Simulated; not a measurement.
## Single-point calculation of Sb3 (charge +1)

Sb3, charge +1, computed with RKS PBEsol-d3bjatm/def2-SVPD.

The geometry comes from this level: PBE-D4/def2-SVP.

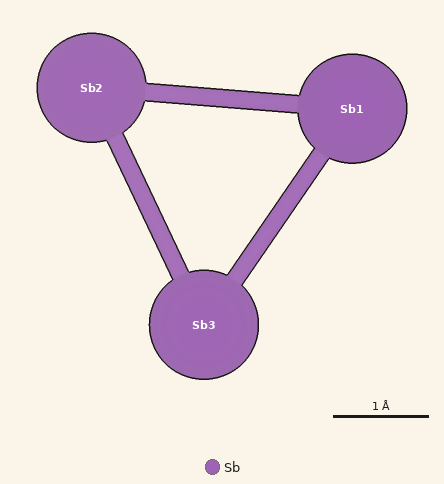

Figure 1. The structure (ball-and-stick view, seen on its broad side; atoms are numbered from 1 in the order of the input). Sticks mark near contacts.

The input:
```yaml
crystal:
  periodic: [false, false, false]
  atoms:
    - {symbol: Sb, position_ang: [-1.387124, 0.031875, 0.786733]}
    - {symbol: Sb, position_ang: [0.526371, -1.365841, -0.633597]}
    - {symbol: Sb, position_ang: [0.860753, 1.333965, -0.153136]}
basis:
  gaussian: {orbitals: def2-SVPD}
total_charge: 1
hamiltonian: {xc: {name: PBEsol}, dispersion: d3bjatm}
```

Hardware: 4 threads of Arm Neoverse V1, 23 GiB of memory available, shared host.

Command:
```bash
dft run in.yaml --threads 4 --pin off --events-out ev --progress --plain --max-ram 3916MiB
```

Log:
```
Functional definition: PBEsol
  name "PBEsol"
  cite "Perdew et al., Phys. Rev. Lett. 100, 136406 (2008) doi:10.1103/PhysRevLett.100.136406"
  cite "Perdew, Burke & Ernzerhof, Phys. Rev. Lett. 77, 3865 (1996) doi:10.1103/PhysRevLett.77.3865"
  parent pbesol
  exchange = pbesol_x
  correlation = pbesol_c
1092 factors; their error is unknown
mean field evaluation 1: about -19585.6348 eV, gradient 1.9e1 eV
mean field evaluation 2: about -19585.0144 eV, gradient 2.4e1 eV
mean field evaluation 4: about -19587.1390 eV, gradient 2.2e-1 eV
mean field evaluation 8: about -19587.1408 eV, gradient 8.1e-4 eV
mean field evaluation 16: about -19587.1332 eV, gradient 2.0e-5 eV
mean field -19587.13317782 eV, -719.8138676491 hartree, gradient 1.6e-5 eV, S^2 0.000000; 0 other end points of the search recorded, 0 dependent functions left out
reference -19587.13320640 eV, -719.8138686995 hartree; 34, 34 occupied and 62, 62 virtual orbitals, 1092 factors
Total energy: -19587.21828162 eV, -719.8169951561 hartree
```

Results in brief:

- outcome: converged
- total energy: −19587.2183 eV
- mean-field energy: −19587.1332 eV
- dispersion energy: −0.0851 eV
- SCF solution under orbital rotations: stable
- wall time: 0.95 s (CPU time 3.4 s)
- peak memory: 0.35 GiB
